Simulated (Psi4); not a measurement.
# wB97X/6-31G(d) (spherical functions) run of C3H6O (oxetane)

What is the vertical singlet–triplet gap of C3H6O (oxetane) at wB97X/6-31G* (spherical functions)? 

The results are computed with Psi4 1.11.

2 further runs of the same task are left out: 2 set aside as unsound or not needed.

**The experiment to reproduce.**

NIST CCCBDB quotes, for the gas: dipole moment 1.94 D.

The results are compared with them further down.

## (1) The structure to begin with

C3H6O: 10 atoms, total charge 0, spin state singlet. As SMILES, `C1COC1`. Geometry: relaxed at PBE0-D4/def2-TZVP.

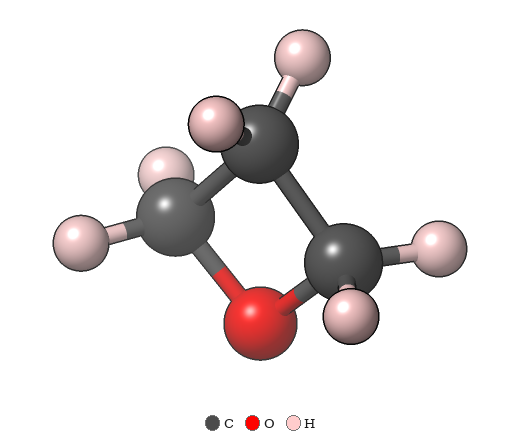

Viewed from a chosen angle; carbon dark grey, oxygen red, hydrogen pink.

## (2) Energy and gradient at wB97X/6-31G(d) (spherical functions)

calc.dat reads:

```
memory 2200 MB

molecule {
  0 1
  C     -1.13219161     0.97840570    -0.14208851
  C     -0.79251334    -1.88422702     0.11578352
  O      1.90537306    -1.64778449     0.20754862
  C      1.75750199     1.05025309     0.00343930
  H     -1.93732833     1.60972540    -1.92774741
  H     -2.12000815     1.89634017     1.41247579
  H     -1.54793136    -2.72371896     1.84966393
  H     -1.40931995    -3.01522811    -1.50297478
  H      2.54778545     1.98956036     1.66921398
  H      2.72865114     1.74667386    -1.68531445
  units au
  symmetry c1
  no_reorient
  no_com
}

set reference rks
set puream true
set e_convergence 1e-09
set d_convergence 1e-08
set scf_type pk
set dft_radial_points 99
set dft_spherical_points 590

e = gradient('wb97x/6-31G*')
```

On the command line:

```
psi4 -n 1 calc.dat calc.out
```

calc.out:

```text
[...]
  Running in c1 symmetry.
[...]
  Nuclear repulsion =  128.774432090126879
[...]
  Multiplicity = 1
[...]
  Nalpha       = 16
  Nbeta        = 16
[...]
    Number of basis functions: 68
[...]
   @RKS iter   1:  -192.95420187817120   -4.11438e-01   6.53621e-03 DIIS/ADIIS
[...]
   @RKS iter  11:  -193.05301975680530   -1.16529e-12   1.47124e-09 DIIS
[...]
    Orbital Energies [Eh]
    ---------------------
    Doubly Occupied:
       1A    -19.196455     2A    -10.305969     3A    -10.305959
       4A    -10.265003     5A     -1.165989     6A     -0.871447
       7A     -0.815654     8A     -0.677148     9A     -0.615340
      10A     -0.597356    11A     -0.544110    12A     -0.508186
      13A     -0.478496    14A     -0.430890    15A     -0.405127
      16A     -0.341916
[...]
  @RKS Final Energy:  -193.05301975680530
   => Energetics <=
    Nuclear Repulsion Energy =            128.7744320901268793
    One-Electron Energy =                -516.1724622764676269
    Two-Electron Energy =                 213.1266472467891617
    DFT Exchange-Correlation Energy =     -18.7816368172537054
    Empirical Dispersion Energy =           0.0000000000000000
    VV10 Nonlocal Energy =                  0.0000000000000000
    Total Energy =                       -193.0530197568052984
[...]
 Multipole Moments:
 ------------------------------------------------------------------------------------
     Multipole            Electronic (a.u.)      Nuclear  (a.u.)        Total (a.u.)
 ------------------------------------------------------------------------------------
 L = 1.  Multiply by 2.5417464519 to convert [e a0] to [Debye]
 Dipole X            :        -13.0990328           12.5016155           -0.5974172
 Dipole Y            :         11.3289930          -10.8123326            0.5166604
 Dipole Z            :         -1.4036496            1.3385119           -0.0651377
 Magnitude           :                                                    0.7925202
[...]
  -Total Gradient:
     Atom            X                  Y                   Z
    ------   -----------------  -----------------  -----------------
       1        0.001398867112    -0.001216823480     0.000150275689
       2       -0.001581540662     0.000704827880    -0.000150549854
       3       -0.001215092441     0.001049827774    -0.000127341818
       4       -0.000913623572     0.001464472589    -0.000170816069
       5        0.000937475174    -0.000734932260     0.002038942103
       6        0.001151641615    -0.001068031436    -0.001790362948
       7        0.000780042388     0.000568544620    -0.001261316063
       8        0.000665409810     0.000803731230     0.001233974081
       9       -0.000506187260    -0.000908823096    -0.001209299586
      10       -0.000656208825    -0.000715527985     0.001288108794
[...]
```

Wall time 36 s (1 thread of Intel Xeon Platinum 8259CL at 2.50GHz (Skylake/Cascade Lake), shared host); peak memory 1.3 GiB.

## (3) The triplet: a single-point energy at U-wB97X/6-31G(d) (spherical functions)

input.json reads:

```json
{
 "schema_name": "qcschema_input",
 "schema_version": 1,
 "molecule": {
  "schema_name": "qcschema_molecule",
  "schema_version": 2,
  "symbols": ["C", "C", "O", "C", "H", "H", "H", "H", "H", "H"],
  "geometry": [-1.13219161, 0.9784057, -0.14208851, -0.79251334, -1.88422702, 0.11578352, 1.90537306, -1.64778449, 0.20754862, 1.75750199, 1.05025309, 0.0034393, -1.93732833, 1.6097254, -1.92774741, -2.12000815, 1.89634017, 1.41247579, -1.54793136, -2.72371896, 1.84966393, -1.40931995, -3.01522811, -1.50297478, 2.54778545, 1.98956036, 1.66921398, 2.72865114, 1.74667386, -1.68531445],
  "molecular_charge": 0,
  "molecular_multiplicity": 3,
  "fix_symmetry": "c1",
  "fix_com": true,
  "fix_orientation": true
 },
 "driver": "energy",
 "model": {
  "method": "wb97x",
  "basis": "6-31G*"
 },
 "keywords": {
  "reference": "uks",
  "puream": true,
  "e_convergence": 1e-09,
  "d_convergence": 1e-08,
  "scf_type": "pk",
  "dft_radial_points": 99,
  "dft_spherical_points": 590,
  "maxiter": 100,
  "scf_properties": ["MAYER_INDICES", "QUADRUPOLE", "WIBERG_LOWDIN_INDICES"]
 }
}
```

On the command line:

```
psi4 --qcschema input.json -n 1 --memory 2200MB
```

stdout:

```text
[...]
  Running in c1 symmetry.
[...]
  Nuclear repulsion =  128.774432090126879
[...]
  Multiplicity = 3
[...]
  Nalpha       = 17
  Nbeta        = 15
[...]
    Number of basis functions: 68
[...]
   @UKS iter   1:  -192.65906097321277   -1.16297e-01   6.30034e-03 DIIS/ADIIS
[...]
   @UKS iter  18:  -192.77640119620469   -8.75389e-12   8.15279e-09 DIIS
[...]
   @S^2 Observed:                2.006132610E+00
[...]
    Orbital Energies [Eh]
    ---------------------
    Alpha Occupied:
       1A    -19.314421     2A    -10.291176     3A    -10.291156
       4A    -10.246010     5A     -1.254404     6A     -0.883076
       7A     -0.835475     8A     -0.683368     9A     -0.654531
      10A     -0.634197    11A     -0.597820    12A     -0.515939
      13A     -0.512225    14A     -0.453753    15A     -0.424466
      16A     -0.417551    17A     -0.071113
    Alpha Virtual:
      18A      0.195805    19A      0.211056    20A      0.228092
      21A      0.262708    22A      0.275831    23A      0.288469
      24A      0.306952    25A      0.350295    26A      0.411987
[...]
  @UKS Final Energy:  -192.77640119620469
   => Energetics <=
    Nuclear Repulsion Energy =            128.7744320901268793
    One-Electron Energy =                -515.4014524503197663
    Two-Electron Energy =                 212.5938996727486199
    DFT Exchange-Correlation Energy =     -18.7432805087604351
    Empirical Dispersion Energy =           0.0000000000000000
    VV10 Nonlocal Energy =                  0.0000000000000000
    Total Energy =                       -192.7764011962046879
[...]
 Multipole Moments:
 ------------------------------------------------------------------------------------
     Multipole            Electronic (a.u.)      Nuclear  (a.u.)        Total (a.u.)
 ------------------------------------------------------------------------------------
 L = 1.  Multiply by 2.5417464519 to convert [e a0] to [Debye]
 Dipole X            :        -12.6686615           12.5016155           -0.1670460
 Dipole Y            :         10.9569576          -10.8123326            0.1446250
 Dipole Z            :         -1.3519987            1.3385119           -0.0134868
 Magnitude           :                                                    0.2213654
 L = 2.  Multiply by 1.3450342976 to convert [e a0^2] to [Debye ang]
 Quadrupole XX       :       -105.3571307           85.6027604          -19.7543703
 Quadrupole XY       :          1.7226547           -0.5672636            1.1553911
[...]
```

The result, in JSON:

```text
{
 "driver": "energy",
 "model": {
  "method": "wb97x",
  "basis": "6-31G*"
 },
 "success": true,
 "return_result": -192.7764011962047,
 "properties": {
  "calcinfo_nbasis": 68,
  "calcinfo_nmo": 68,
  "calcinfo_nalpha": 17,
  "calcinfo_nbeta": 15,
  "calcinfo_natom": 10,
  "nuclear_repulsion_energy": 128.77443209012688,
  "return_energy": -192.7764011962047,
  "scf_one_electron_energy": -515.4014524503198,
  "scf_two_electron_energy": 212.59389967274862,
  "scf_xc_energy": -18.743280508760435,
  "scf_dipole_moment": [-0.16704597564942247, 0.14462504806184384, -0.013486792365422495],
  "scf_total_energy": -192.7764011962047,
  "scf_iterations": 18
 }
}
```

Run time: 54 s. Hardware: 1 thread of Intel Xeon Platinum 8259CL at 2.50GHz (Skylake/Cascade Lake), shared host; peak memory 1.3 GiB.

## (4) Results

At wB97X/6-31G* (spherical functions):

| quantity | value |
| --- | --- |
| singlet: total energy | -193.05302 Eh |
| singlet: dipole moment | 2.01 D |
| singlet: HOMO energy | -9.30 eV |
| singlet: LUMO energy | 5.05 eV |
| singlet: HOMO–LUMO gap | 14.35 eV |
| singlet: largest force on an atom | 0.122 eV/Å |
| triplet: total energy | -192.77640 Eh |
| triplet: dipole moment | 0.56 D |
| triplet: HOMO energy (highest over α and β) | -1.94 eV |
| triplet: ⟨S²⟩ | 2.006 |
| vertical energy of the triplet above the singlet | 7.527 eV |

What this shows: At this shape the triplet lies 7.53 eV (174 kcal/mol) above the singlet. At wB97X/6-31G*: The measured dipole moment is 1.94 D (NIST CCCBDB); the computed value is 0.07 D (4 %) too high.
